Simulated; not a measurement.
# ε₂ of CdSe: r²SCAN, LDA and PBE compared

Cadmoselite (CdSe), hexagonal, space group P6₃mc (No. 186), with a = 4.300 Å and c = 7.020 Å. The same cell was run with r²SCAN, LDA and PBE on 9 × 9 × 4 k-points, for independent particles. The plot shows ε₂ for a field along the optic axis.

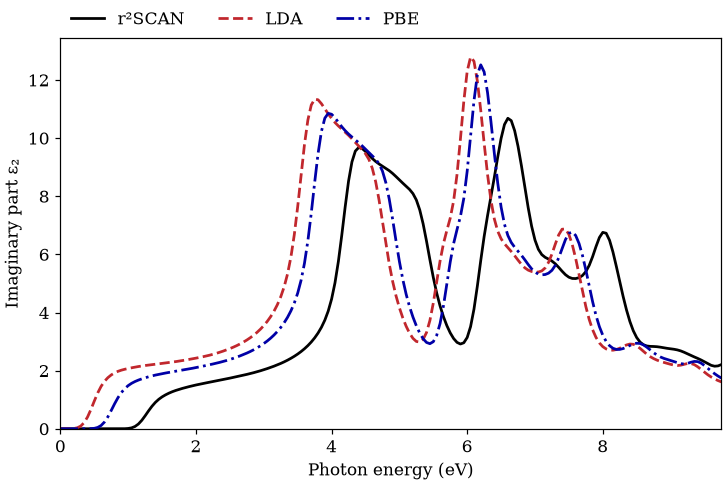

| functional | smallest vertical gap (eV) | ε∞, field along the optic axis | one peak of ε₂ (eV) |
| --- | --- | --- | --- |
| r²SCAN | 1.20 | 6.48 | 6.6 |
| LDA | 0.43 | 8.96 | 6.1 |
| PBE | 0.70 | 7.83 | 6.2 |

r²SCAN opens the widest vertical gap, 1.20 eV, 0.77 eV more than LDA, and has the lowest ε∞. Small bumps can be left over from the k-mesh. Excitons are missing, so measured absorption is stronger near its onset. Local fields are left out. All of these functionals as a rule give too small a gap.

Unless a measurement is named, the values are calculated.

Run times and hardware (SCF and optical response, CdSe, 4 atoms, k-mesh 6×6×3, dense mesh 9×9×4), all on 4 threads of Arm Neoverse V1, shared host:

| level | cutoff | wall time |
| --- | --- | --- |
| PBE | 420 eV | 2 min |
| LDA | 420 eV | 2 min |
| r2SCAN | 500 eV | 2.7 min |
